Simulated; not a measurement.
# Mo2C (101): surface energy and levels, part 2 of 4

Aim: for Mo2C, relax the bulk, then cut the (101) surface, relax it and get its surface energy and levels.

DFT LDA, scalar-relativistic, plane waves, PAW. Earlier steps stand in the parts before.

### 4 The relaxation

The input, input.yaml:

```yaml
crystal:
  lattice:
    - [3.0181826654, 0.0, 0.0]
    - [-1.5090913327, 2.6138228615, 0.0]
    - [0.0, 0.0, 4.5965537493]
  atoms:
    - { symbol: Mo, position: [0.3333333333, 0.6666666667, 0.2499126639] }
    - { symbol: Mo, position: [0.6666666667, 0.3333333333, 0.7500873361] }
    - { symbol: C, position: [0.0, 0.0, 0.5] }
basis:
  ecutwfc: 420
kpoints:
  mp_grid: { grid: [18, 18, 10] }
hamiltonian:
  xc: lda
scf:
  occupations: { method: gaussian, width: 0.1 }
output:
  forces: true
  stress: true
  eigenvalues: true
relax:
  adjacent_minimum: "off"
  f_tol: 0.005
  max_steps: 80
  cell: { stress_tol: 0.05 }
```

Launch:

```bash
$ dft run input.yaml --threads 2 --pin off --max-ram 5120MiB --backend cpu --events-out ev --progress --plain --runs-dir out
```

Log:

```text
Warning: RAYON_NUM_THREADS=2 ignored (pool sized by the plan → 2); use --threads N
Engine: dft, aarch64-unknown-linux-gnu
Pseudopotentials: kind: paw
Pseudopotential: Mo, paw, valence charge 14, recommended cutoff 420 eV (normal), Mo.paw
Pseudopotential: C, paw, valence charge 4, recommended cutoff 420 eV (normal), C.paw
Functional definition: SPW92
  exchange = slater_x
  correlation = pw_c
Crystal: 3 atoms, lattice volume = 36.262 Å³
Basis set: ecut = 420 eV, 711 PW (Γ)
Bands: 20, of which v1, the nominal top of the filled ones, is band 16 counted from 1 (15 counted from 0)
Symmetry: 12 space group operations
Space group: P-3m1 (ITA 164), of the structure as read, at distance tolerance 3.3e-5 Å
k-points: 330 of 3240
Non-local potential: Mo, projectors of the file, l = 0: 3, l = 1: 2, l = 2: 2, l = 3: 1
Non-local potential: C, projectors of the file, l = 0: 2, l = 1: 2, l = 2: 1
PAW form: soft (Blöchl's): semilocal exchange-correlation on the pseudo side does not see the compensation charge
PAW frozen core: Mo, regenerated for the run's functional, and the local potential with it (the file was generated under x = pbe(κ = 0.804, μ = 0.2195149727645171), c = pbe(β = 0.06672455060314922))
PAW frozen core: C, regenerated for the run's functional, and the local potential with it (the file was generated under x = pbe(κ = 0.804, μ = 0.2195149727645171), c = pbe(β = 0.06672455060314922))
PAW one-centre angular grid: Mo, 590 points (default); XC on 64 Gauss nodes
PAW one-centre angular grid: C, 110 points (default); XC on 64 Gauss nodes
Initial density: superposition of atomic densities (neutral atoms: chi_scale 0, normalization atom), corrected by the library's trained network
Initial wavefunctions: pseudopotential atomic-orbital guess
Functional: x = slater, c = lda
SCF iter   1: F=—  HF=-9929.092285 eV  |F-HF|=—  |Δ(HF+E_count)|=         —  Δρ=8.41e-3  dr2=1.51e-2  ethr=1.77e-3  ⟨swp⟩=5.1  Hψ=30313  notcnv=0
preconditioner: auto → none  [metal: Δε(μ)=0.012 eV  Ē_g=6.519 eV  σ=0.100 eV  W_gap=0.07  n_scr=8 (ndim 8)  ℏωp=24.7 eV  f_vac=0.000  D(μ)=1.26/eV (n_scr^D=8)  sad-step TF]
SCF iter   2: F=—  HF=-9929.090366 eV  |F-HF|=—  |Δ(HF+E_count)|=   1.92e-3  Δρ=4.77e-3  dr2=4.93e-3  ethr=4.71e-5  ⟨swp⟩=1.1  Hψ=9281  notcnv=0
SCF iter   3: F=—  HF=-9929.089566 eV  |F-HF|=—  |Δ(HF+E_count)|=   8.00e-4  Δρ=3.53e-4  dr2=4.88e-5  ethr=1.54e-5  ⟨swp⟩=2.0  Hψ=8317  notcnv=0
SCF iter   4: F=—  HF=-9929.089565 eV  |F-HF|=—  |Δ(HF+E_count)|=   1.34e-6  Δρ=1.84e-4  dr2=3.86e-5  ethr=1.53e-7  ⟨swp⟩=2.0  Hψ=11227  notcnv=0
SCF iter   5: F=—  HF=-9929.089555 eV  |F-HF|=—  |Δ(HF+E_count)|=   1.00e-5  Δρ=3.18e-5  dr2=3.41e-7  ethr=1.20e-7  ⟨swp⟩=2.0  Hψ=9115  notcnv=0
SCF iter   6: F=-9929.089555 eV  HF=-9929.089555 eV  |F-HF|=5.05e-9  |Δ(HF+E_count)|=   6.21e-8  Δρ=7.34e-6  dr2=1.04e-8  ethr=3.13e-10  ⟨swp⟩=6.3  Hψ=28999  notcnv=0
SCF 1 converged in 6 iterations: F = -9929.089555 eV  dr2 = 1.04e-8
relax step   1: F+E_penalty+E_count = -9929.08955501 eV  Δ(F+E_penalty+E_count) = +0.000e0 eV  max|allowed force component| = 1.364e-1 eV/Å  Δτ_max = 0.0000 Å  P = -0.092 GPa  Ω = 36.262 Å³  (6 SCF iters, dr2 threshold 1.00e-7 eV, accepted)
Crystal: 3 atoms, lattice volume = 35.957 Å³
Initial density: handed on by an earlier stage of this run
Initial wavefunctions: those handed on with the density
iter 1 solved again at ethr=3.55e-6 eV; its pass at ethr=3.10e-3 eV (dr2=1.14e-3 eV) is discarded
SCF iter   1: F=—  HF=-9929.087585 eV  |F-HF|=—  |Δ(HF+E_count)|=         —  Δρ=1.80e-3  dr2=9.42e-4  ethr=3.55e-6  ⟨swp⟩=2.0  Hψ=38343  notcnv=0
preconditioner: auto → none  [metal: Δε(μ)=0.007 eV  Ē_g=6.562 eV  σ=0.100 eV  W_gap=0.04  n_scr=8 (ndim 8)  ℏωp=24.8 eV  f_vac=0.000  D(μ)=1.29/eV (n_scr^D=8)]
SCF iter   2: F=—  HF=-9929.087426 eV  |F-HF|=—  |Δ(HF+E_count)|=   1.59e-4  Δρ=8.89e-4  dr2=1.82e-4  ethr=2.94e-6  ⟨swp⟩=2.0  Hψ=9246  notcnv=0
SCF iter   3: F=—  HF=-9929.087399 eV  |F-HF|=—  |Δ(HF+E_count)|=   2.71e-5  Δρ=4.50e-4  dr2=4.81e-5  ethr=5.69e-7  ⟨swp⟩=2.1  Hψ=10244  notcnv=0
SCF iter   4: F=—  HF=-9929.087391 eV  |F-HF|=—  |Δ(HF+E_count)|=   7.17e-6  Δρ=7.47e-5  dr2=6.82e-7  ethr=1.50e-7  ⟨swp⟩=2.0  Hψ=8852  notcnv=0
iter 5 did not close the SCF: its close was put off for the readings that it lacked (scf_convergence_deferred on its scf_iter line)
SCF iter   5: F=-9929.087391 eV  HF=-9929.087391 eV  |F-HF|=5.44e-9  |Δ(HF+E_count)|=   6.99e-8  Δρ=1.39e-5  dr2=1.95e-8  ethr=2.13e-9  ⟨swp⟩=2.1  Hψ=9455  notcnv=0
SCF iter   6: F=-9929.087391 eV  HF=-9929.087391 eV  |F-HF|=4.73e-11  |Δ(HF+E_count)|=  6.71e-10  Δρ=3.14e-6  dr2=6.01e-10  ethr=6.10e-11  ⟨swp⟩=1.0  Hψ=19851  notcnv=0
SCF 2 converged in 6 iterations: F = -9929.087391 eV  dr2 = 6.01e-10
relax step   2: F+E_penalty+E_count = -9929.08739135 eV  Δ(F+E_penalty+E_count) = +2.164e-3 eV  max|allowed force component| = 1.986e-1 eV/Å  Δτ_max = 0.0125 Å  P = +1.612 GPa  Ω = 35.957 Å³  energy of the carried Pulay correction = +3.476e-4 eV  (6 SCF iters, dr2 threshold 3.00e-7 eV, rejected (line search))
Crystal: 3 atoms, lattice volume = 36.215 Å³
iter 1 solved again at ethr=8.27e-7 eV; its pass at ethr=3.10e-3 eV (dr2=2.65e-4 eV) is discarded
SCF iter   1: F=—  HF=-9929.090317 eV  |F-HF|=—  |Δ(HF+E_count)|=         —  Δρ=1.14e-3  dr2=2.23e-4  ethr=8.27e-7  ⟨swp⟩=2.7  Hψ=39748  notcnv=0
preconditioner: auto → none  [metal: Δε(μ)=0.011 eV  Ē_g=6.535 eV  σ=0.100 eV  W_gap=0.06  n_scr=8 (ndim 8)  ℏωp=24.7 eV  f_vac=0.000  D(μ)=1.27/eV (n_scr^D=8)]
SCF iter   2: F=—  HF=-9929.090283 eV  |F-HF|=—  |Δ(HF+E_count)|=   3.40e-5  Δρ=5.65e-4  dr2=4.62e-5  ethr=6.98e-7  ⟨swp⟩=2.0  Hψ=8589  notcnv=0
SCF iter   3: F=—  HF=-9929.090285 eV  |F-HF|=—  |Δ(HF+E_count)|=   2.13e-6  Δρ=2.13e-4  dr2=3.23e-5  ethr=1.45e-7  ⟨swp⟩=2.0  Hψ=10972  notcnv=0
SCF iter   4: F=—  HF=-9929.090278 eV  |F-HF|=—  |Δ(HF+E_count)|=   7.28e-6  Δρ=4.17e-5  dr2=1.57e-7  ethr=1.01e-7  ⟨swp⟩=2.0  Hψ=8957  notcnv=0
SCF iter   5: F=—  HF=-9929.090279 eV  |F-HF|=—  |Δ(HF+E_count)|=   1.74e-6  Δρ=5.18e-6  dr2=4.61e-9  ethr=4.89e-10  ⟨swp⟩=2.7  Hψ=12214  notcnv=0
SCF iter   6: F=—  HF=-9929.090279 eV  |F-HF|=—  |Δ(HF+E_count)|=  7.11e-10  Δρ=1.51e-6  dr2=1.41e-10  ethr=1.44e-11  ⟨swp⟩=2.0  Hψ=9303  notcnv=0
SCF iter   7: F=-9929.090279 eV  HF=-9929.090279 eV  |F-HF|=3.64e-12  |Δ(HF+E_count)|=  2.36e-11  Δρ=1.71e-7  dr2=6.65e-12  ethr=1.00e-12  ⟨swp⟩=5.7  Hψ=27539  notcnv=0
SCF 3 converged in 7 iterations: F = -9929.090279 eV  dr2 = 6.65e-12
relax step   3: F+E_penalty+E_count = -9929.09027937 eV  Δ(F+E_penalty+E_count) = -7.244e-4 eV  max|allowed force component| = 2.928e-3 eV/Å  Δτ_max = 0.0048 Å  P = -0.118 GPa  Ω = 36.215 Å³  energy of the carried Pulay correction = +5.388e-5 eV  (7 SCF iters, accepted)
Crystal: 3 atoms, lattice volume = 36.193 Å³
iter 1 solved again at ethr=2.61e-8 eV; its pass at ethr=3.10e-3 eV (dr2=8.36e-6 eV) is discarded
SCF iter   1: F=—  HF=-9929.090312 eV  |F-HF|=—  |Δ(HF+E_count)|=         —  Δρ=1.28e-4  dr2=6.36e-6  ethr=2.61e-8  ⟨swp⟩=2.1  Hψ=37915  notcnv=0
preconditioner: auto → none  [metal: Δε(μ)=0.010 eV  Ē_g=6.539 eV  σ=0.100 eV  W_gap=0.05  n_scr=8 (ndim 8)  ℏωp=24.7 eV  f_vac=0.000  D(μ)=1.27/eV (n_scr^D=8)]
SCF iter   2: F=—  HF=-9929.090310 eV  |F-HF|=—  |Δ(HF+E_count)|=   1.56e-6  Δρ=3.12e-5  dr2=1.46e-7  ethr=1.99e-8  ⟨swp⟩=2.0  Hψ=8827  notcnv=0
iter 3 did not close the SCF: its close was put off for the readings that it lacked (scf_convergence_deferred on its scf_iter line)
SCF iter   3: F=-9929.090310 eV  HF=-9929.090310 eV  |F-HF|=5.54e-9  |Δ(HF+E_count)|=   2.48e-8  Δρ=1.19e-5  dr2=2.38e-8  ethr=4.57e-10  ⟨swp⟩=2.7  Hψ=11311  notcnv=0
iter 4 did not close the SCF: its close was put off for the readings that it lacked (scf_convergence_deferred on its scf_iter line)
SCF iter   4: F=-9929.090310 eV  HF=-9929.090310 eV  |F-HF|=5.56e-9  |Δ(HF+E_count)|=  7.04e-10  Δρ=2.91e-6  dr2=6.47e-9  ethr=7.45e-11  ⟨swp⟩=2.0  Hψ=9303  notcnv=0
iter 5 did not close the SCF: its close was put off for the readings that it lacked (scf_convergence_deferred on its scf_iter line)
SCF iter   5: F=-9929.090310 eV  HF=-9929.090310 eV  |F-HF|=1.95e-10  |Δ(HF+E_count)|=   1.34e-9  Δρ=7.90e-7  dr2=2.76e-10  ethr=2.02e-11  ⟨swp⟩=2.0  Hψ=9444  notcnv=0
SCF iter   6: F=-9929.090310 eV  HF=-9929.090310 eV  |F-HF|=1.82e-12  |Δ(HF+E_count)|=  4.91e-11  Δρ=2.31e-7  dr2=5.54e-12  ethr=1.00e-12  ⟨swp⟩=1.0  Hψ=16844  notcnv=0
SCF 4 converged in 6 iterations: F = -9929.090310 eV  dr2 = 5.54e-12
relax step   4: F+E_penalty+E_count = -9929.09031042 eV  Δ(F+E_penalty+E_count) = -3.104e-5 eV  max|allowed force component| = 2.514e-3 eV/Å  Δτ_max = 0.0001 Å  P = +0.073 GPa  Ω = 36.193 Å³  energy of the carried Pulay correction = +7.884e-5 eV  (6 SCF iters, dr2 threshold 6.06e-8 eV, accepted)
Crystal: 3 atoms, lattice volume = 36.201 Å³
iter 1 solved again at ethr=4.17e-9 eV; its pass at ethr=3.10e-3 eV (dr2=1.33e-6 eV) is discarded
SCF iter   1: F=—  HF=-9929.090304 eV  |F-HF|=—  |Δ(HF+E_count)|=         —  Δρ=4.89e-5  dr2=1.01e-6  ethr=4.17e-9  ⟨swp⟩=2.0  Hψ=37887  notcnv=0
preconditioner: auto → none  [metal: Δε(μ)=0.010 eV  Ē_g=6.537 eV  σ=0.100 eV  W_gap=0.06  n_scr=8 (ndim 8)  ℏωp=24.7 eV  f_vac=0.000  D(μ)=1.27/eV (n_scr^D=8)]
SCF iter   2: F=—  HF=-9929.090304 eV  |F-HF|=—  |Δ(HF+E_count)|=   2.35e-7  Δρ=1.04e-5  dr2=2.32e-8  ethr=3.15e-9  ⟨swp⟩=2.0  Hψ=8790  notcnv=0
iter 3 did not close the SCF: its close was put off for the readings that it lacked (scf_convergence_deferred on its scf_iter line)
SCF iter   3: F=-9929.090304 eV  HF=-9929.090304 eV  |F-HF|=4.29e-9  |Δ(HF+E_count)|=   3.89e-9  Δρ=4.79e-6  dr2=7.15e-9  ethr=7.26e-11  ⟨swp⟩=2.1  Hψ=9737  notcnv=0
iter 4 did not close the SCF: its close was put off for the readings that it lacked (scf_convergence_deferred on its scf_iter line)
SCF iter   4: F=-9929.090304 eV  HF=-9929.090304 eV  |F-HF|=5.91e-10  |Δ(HF+E_count)|=  7.95e-10  Δρ=1.85e-6  dr2=1.08e-9  ethr=2.23e-11  ⟨swp⟩=2.0  Hψ=9600  notcnv=0
iter 5 did not close the SCF: its close was put off for the readings that it lacked (scf_convergence_deferred on its scf_iter line)
SCF iter   5: F=-9929.090304 eV  HF=-9929.090304 eV  |F-HF|=0.00e0  |Δ(HF+E_count)|=  1.22e-10  Δρ=3.86e-7  dr2=1.72e-11  ethr=3.39e-12  ⟨swp⟩=2.0  Hψ=8791  notcnv=0
SCF iter   6: F=-9929.090304 eV  HF=-9929.090304 eV  |F-HF|=0.00e0  |Δ(HF+E_count)|=  3.64e-12  Δρ=7.47e-8  dr2=4.62e-13  ethr=1.00e-12  ⟨swp⟩=1.0  Hψ=14536  notcnv=0
SCF 5 converged in 6 iterations: F = -9929.090304 eV  dr2 = 4.62e-13
relax step   5: F+E_penalty+E_count = -9929.09030362 eV  Δ(F+E_penalty+E_count) = +6.796e-6 eV  max|allowed force component| = 2.462e-5 eV/Å  Δτ_max = 0.0000 Å  P = +0.001 GPa  Ω = 36.201 Å³  energy of the carried Pulay correction = +6.964e-5 eV  (6 SCF iters, dr2 threshold 1.96e-8 eV, accepted)
Initial wavefunctions: pseudopotential atomic-orbital guess (no wavefunctions were taken with the density)
iter 1 solved again at ethr=5.04e-8 eV; its pass at ethr=3.10e-3 eV (dr2=1.61e-5 eV) is discarded
SCF iter   1: F=—  HF=-9929.090238 eV  |F-HF|=—  |Δ(HF+E_count)|=         —  Δρ=5.85e-6  dr2=2.35e-9  ethr=5.04e-8  ⟨swp⟩=3.4  Hψ=48792  notcnv=0
eigensolver tolerance schedule: the retry pair's looser diagonalisation over-reported the residual by 6876.62 of it (diagonalisation noise at 0.13 of the residual, at the tolerance the schedule requests for it); recorded, not acted on — ethr = c·dr2/N_el stays at c = 1.0e-1
preconditioner: auto → none  [metal: Δε(μ)=0.010 eV  Ē_g=6.538 eV  σ=0.100 eV  W_gap=0.06  n_scr=8 (ndim 8)  ℏωp=24.7 eV  f_vac=0.000  D(μ)=1.27/eV (n_scr^D=8)]
SCF iter   2: F=—  HF=-9929.090238 eV  |F-HF|=—  |Δ(HF+E_count)|=   7.05e-7  Δρ=2.79e-6  dr2=3.70e-10  ethr=7.33e-12  ⟨swp⟩=2.8  Hψ=13040  notcnv=0
SCF iter   3: F=—  HF=-9929.090238 eV  |F-HF|=—  |Δ(HF+E_count)|=  2.76e-10  Δρ=8.13e-7  dr2=7.48e-11  ethr=1.16e-12  ⟨swp⟩=2.0  Hψ=8690  notcnv=0
iter 4 did not close the SCF: its close was put off for the readings that it lacked (scf_convergence_deferred on its scf_iter line)
SCF iter   4: F=-9929.090238 eV  HF=-9929.090238 eV  |F-HF|=2.55e-11  |Δ(HF+E_count)|=  2.00e-11  Δρ=1.87e-7  dr2=2.75e-11  ethr=1.00e-12  ⟨swp⟩=2.0  Hψ=8591  notcnv=0
iter 5 did not close the SCF: its close was put off for the readings that it lacked (scf_convergence_deferred on its scf_iter line)
SCF iter   5: F=-9929.090238 eV  HF=-9929.090238 eV  |F-HF|=1.82e-12  |Δ(HF+E_count)|=  5.46e-12  Δρ=3.99e-8  dr2=2.45e-13  ethr=1.00e-12  ⟨swp⟩=1.0  Hψ=6600  notcnv=0
iter 6 did not close the SCF: its close was put off for the readings that it lacked (scf_convergence_deferred on its scf_iter line)
SCF iter   6: F=-9929.090238 eV  HF=-9929.090238 eV  |F-HF|=3.64e-12  |Δ(HF+E_count)|=  1.82e-12  Δρ=2.62e-8  dr2=4.61e-13  ethr=1.00e-12  ⟨swp⟩=1.0  Hψ=6600  notcnv=0
iter 7 did not close the SCF: its close was put off for the readings that it lacked (scf_convergence_deferred on its scf_iter line)
SCF iter   7: F=-9929.090238 eV  HF=-9929.090238 eV  |F-HF|=0.00e0  |Δ(HF+E_count)|=  1.82e-12  Δρ=4.62e-9  dr2=8.20e-15  ethr=1.00e-12  ⟨swp⟩=1.0  Hψ=6600  notcnv=0
SCF iter   8: F=-9929.090238 eV  HF=-9929.090238 eV  |F-HF|=1.82e-12  |Δ(HF+E_count)|=  1.82e-12  Δρ=3.76e-9  dr2=6.95e-15  ethr=1.00e-12  ⟨swp⟩=3.0  Hψ=18994  notcnv=0
SCF 6 converged in 8 iterations: F = -9929.090238 eV  dr2 = 6.95e-15
relax step   6: F+E_penalty+E_count = -9929.09023822 eV  Δ(F+E_penalty+E_count) = +6.540e-5 eV  max|allowed force component| = 2.880e-5 eV/Å  Δτ_max = 0.0000 Å  P = -0.002 GPa  Ω = 36.201 Å³  stress off target by 3.60e-3 GPa  SCF on the basis re-selected at this cell (its energy is not comparable with the rows above)  (8 SCF iters)
basis re-selected at this cell: Δ(F+E_penalty+E_count) = +6.540e-5 eV, ΔP = -0.003 GPa vs the last step (what re-selecting the basis moved, of the pressure what is left beyond the Pulay correction that the steps carried, after the strain that the cell walked since its last selection, with what the two solves' SCF thresholds leave and, on support functions, any second-order correction that the steps lacked; it is no measure of the basis error at this ecutwfc). This SCF's stress stands 3.60e-3 GPa from its target on what of the cell is left free (relax.cell.stress_tol is 5.00e-2 GPa) and its largest allowed force component is 2.88e-5 eV/Å (relax.f_tol is 5.00e-3 eV/Å): within both
SCF converged after 8 iterations
Free energy (F): -9929.090238 eV
Harris-Foulkes:  -9929.090238 eV  (|F-HF|=1.82e-12)
Internal energy: -9929.083869 eV  (E = F + TS)
E sigma→0 (E₀):  -9929.087053 eV
Entropy (-TS):   -0.006370 eV (-2.123 meV/atom)
Fermi energy:    20.414692 eV
--- Per-component energies (eV) ---
  E_band       = -96.574578
  E_kinetic    = 976.246266
  E_local      = -1697.061407  (includes V_loc(G=0)·N_el)
  E_nonlocal   = 322.478178
  E_hartree    = 561.432604
  E_xc         = -414.878599
  E_vxc        = -519.685096  (∫ρ·V_xc dr)
  E_paw        = -6269.938859  (= ΣΔE_a)
  E_vpaw       = -301.417754  (= ΣTr[D̂ρ^β])
  E_aug_tail   = 0.000028  (compensation charges beyond the density's cutoff)
  E_ewald      = -3408.370544
  E_core_change = 1.008465  (= ΣΔE_core)
  E_smearing   = -0.006370  (= −TS)
  E_closure    = -0.000000  (closes the sum)
  Σ components = -9929.090238   (vs F -9929.090238, Δ=0.00e0)
--- Forces (eV/Å), atoms counted from 1 ---
  atom   1  Mo     0.00000000     0.00000000    -0.00002880
  atom   2  Mo    -0.00000000    -0.00000000     0.00002880
  atom   3  C      0.00000000    -0.00000000     0.00000000
  max |Σ_I F_I| component: 1.85e-17 eV/Å
--- Stress (GPa, compression-positive) ---
       -0.003599       0.000000       0.000000
       -0.000000      -0.003599      -0.000000
        0.000000      -0.000000       0.000905
  P = ⅓ Tr σ = -0.0021 GPa (-0.021 kbar)
--- Band table (eV; the first three rows and the last of 330) ---
  k-point 0: bands = ["-41.0231", "-40.8321", "-15.7158", "-14.8961", "-14.8961", "-14.7335", "-14.7335", "-14.5735", "7.3175", "12.9311", "15.2377", "15.2377", "17.9894", "19.0034", "19.0885", "19.0885", "19.3200", "19.3200", "20.9346", "20.9346"]
  k-point 1: bands = ["-41.0185", "-40.8369", "-15.6898", "-14.8922", "-14.8922", "-14.7375", "-14.7375", "-14.6030", "7.3584", "12.9145", "15.2027", "15.2027", "17.9514", "18.9005", "18.9721", "18.9721", "19.4421", "19.4421", "21.0893", "21.0893"]
  k-point 2: bands = ["-41.0052", "-40.8506", "-15.6141", "-14.8807", "-14.8807", "-14.7491", "-14.7491", "-14.6881", "7.4688", "12.8641", "15.1171", "15.1171", "17.8445", "18.6935", "18.7121", "18.7121", "19.8034", "19.8034", "21.4194", "21.4194"]
  k-point 329: bands = ["-40.8426", "-40.8426", "-15.4968", "-15.4968", "-15.3151", "-15.2450", "-14.7636", "-14.7636", "8.6086", "13.8446", "13.8446", "15.2213", "17.6806", "18.1947", "18.1947", "19.8635", "20.9044", "20.9044", "23.7490", "23.7490"]
--- Relaxed structure (5 steps of the walk, 4 accepted, 1 SCFs on fresh bases) ---
  F+E_penalty+E_count = -9929.09023822 eV   max|allowed force component| = 2.880e-5 eV/Å   (the final SCF, on the basis selected at the relaxed cell)
  cell:  # Å, volume = 36.2008 Å³
    - [3.0156476294019567, 6.556389843979794e-33, -3.3042490566402158e-19]
    - [-1.5078238147009784, 2.611627455924415, 1.652124528320106e-19]
    - [-5.032219740716806e-19, -6.062370593542846e-33, 4.596489128262872]
  atoms:
    - { symbol: Mo, position: [0.3333333333333333, 0.6666666666666666, 0.2488603170393774] }
    - { symbol: Mo, position: [0.6666666666666666, 0.3333333333333333, 0.7511396829606227] }
    - { symbol: C, position: [1.8055593228630336e-34, 5.116840050522176e-35, 0.5] }
```

Wall time 43 s (2 threads of Arm Neoverse V1, shared host); peak memory 0.48 GiB.

Step by step:

```
step  E - E(step 1) (eV/cell)  largest force component (eV/Å)  pressure (GPa)  volume (Å³)
   1                   0.0000                          0.1364           -0.09        36.26
   2                   0.0022                          0.1986            1.61        35.96
   3                  -0.0007                          0.0029           -0.12        36.21
   4                  -0.0008                          0.0025            0.07        36.19
   5                  -0.0007                          0.0000            0.00        36.20
   6                  -0.0007                          0.0000            0.00        36.20
```

Step 1 is the start. Step 6 repeats the geometry before it on a plane-wave basis chosen anew for that cell, so its energy need not be comparable with the rows above. Step 2 was tried and not accepted.

|  | before | after | change |
| --- | --- | --- | --- |
| a (Å) | 3.018 | 3.016 | -0.1 % |
| b (Å) | 3.018 | 3.016 | -0.1 % |
| c (Å) | 4.597 | 4.596 | 0.0 % |
| volume (Å³/atom) | 12.09 | 12.07 | -0.2 % |
| shortest distance (Å) | 2.088 | 2.089 | +0.1 % |
| space group (0.01 Å) | P-3m1 | P-3m1 | same |

The run keeps the 12 symmetry operations of the start, so it could not have lowered the symmetry.

### 5 The bulk in the cell of the plane

The input, input.yaml:

```yaml
crystal:
  lattice:
    - [3.0156476294, 0.0, 0.0]
    - [-1.5078238147, 5.286616146, 0.0]
    - [1.5078238147, 1.2901632689, 2.2706996076]
  atoms:
    - { symbol: Mo, position: [0.0844730163, 0.751139683, 0.5821936504] }
    - { symbol: Mo, position: [0.9155269837, 0.248860317, 0.4178063496] }
    - { symbol: C, position: [0.5, 0.5, 0.5] }
basis:
  ecutwfc: 420
kpoints:
  mp_grid: { grid: [12, 7, 15] }
hamiltonian:
  xc: lda
scf:
  occupations: { method: gaussian, width: 0.1 }
output:
  forces: true
  stress: true
  eigenvalues: true
  write_density: true
  write_potential: true
  elf: true
  volumetric_format: npy
```

Launch:

```bash
$ dft run input.yaml --threads 2 --pin off --max-ram 5120MiB --backend cpu --events-out ev --progress --plain --runs-dir out
```

Log, cut to the lines that bear on the results:

```text
Warning: crystal.symmetry: narrowed to the stabiliser of the k-point mesh — unitary ops 12 → 2; excluded 10 operations that carry a point of the 12×7×15 mesh (shift [0, 0, 0]) off the mesh (the run samples exactly the mesh kpoints.mp_grid names, as under crystal.symmetry.detect: false, [...]
Warning: RAYON_NUM_THREADS=2 ignored (pool sized by the plan → 2); use --threads N
[...]
[... 3 set-up lines as earlier in the session ...]
[...]
  atom   1  Mo     0.03121859    -0.00306721    -0.00540545
  atom   2  Mo    -0.03121859     0.00306721     0.00540545
  atom   3  C      0.00000000     0.00000000     0.00000000
[...]
--- Stress (GPa, compression-positive) ---
        0.116992      -0.020218       0.011957
       -0.020218       0.112849       0.071524
        0.011957       0.071524      -0.177082
  P = ⅓ Tr σ = 0.0176 GPa (0.176 kbar)
--- Band table (eV; the first three rows and the last of 631) ---
  k-point 0: bands = ["-41.0233", "-40.8323", "-15.7140", "-14.8983", "-14.8961", "-14.7358", "-14.7336", "-14.5717", "7.3178", "12.9304", "15.2371", "15.2383", "17.9905", "19.0038", "19.0864", "19.0875", "19.3206", "19.3218", "20.9344", "20.9351"]
[...]
```

Wall time 16 s (2 threads of Arm Neoverse V1, shared host); peak memory 0.61 GiB.

Bulk reference and slab share their plane, in-plane mesh and smearing. Its energy with the smearing taken to zero: -3309.6949 eV/atom.

### 6 The (101) slab

Planes are indexed in the bulk's conventional cell (P-3m1 (No. 164)), a = 3.016 Å, b = 3.016 Å, c = 4.596 Å, α = 90.00°, β = 90.00°, γ = 120.00°.

Cut from the relaxed bulk: a (101) slab, 11.7 Å thick as cut, with 15 Å of vacuum; its outer planes are Mo2C (top) and Mo2C (bottom).

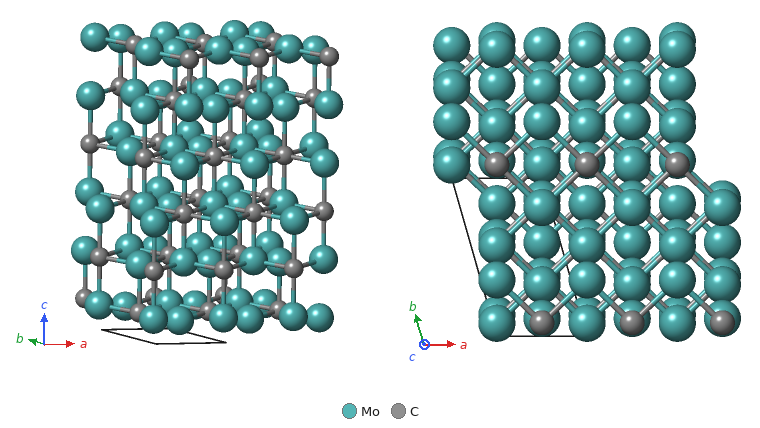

The slab as cut, seen from the side (left, normal up) and from above (right); molybdenum teal, carbon grey. 3×2 surface cells are drawn, with atoms on the cell's edges repeated; the outline under the slab is one cell, and the vacuum is left out.

[end of part 2 of 4]
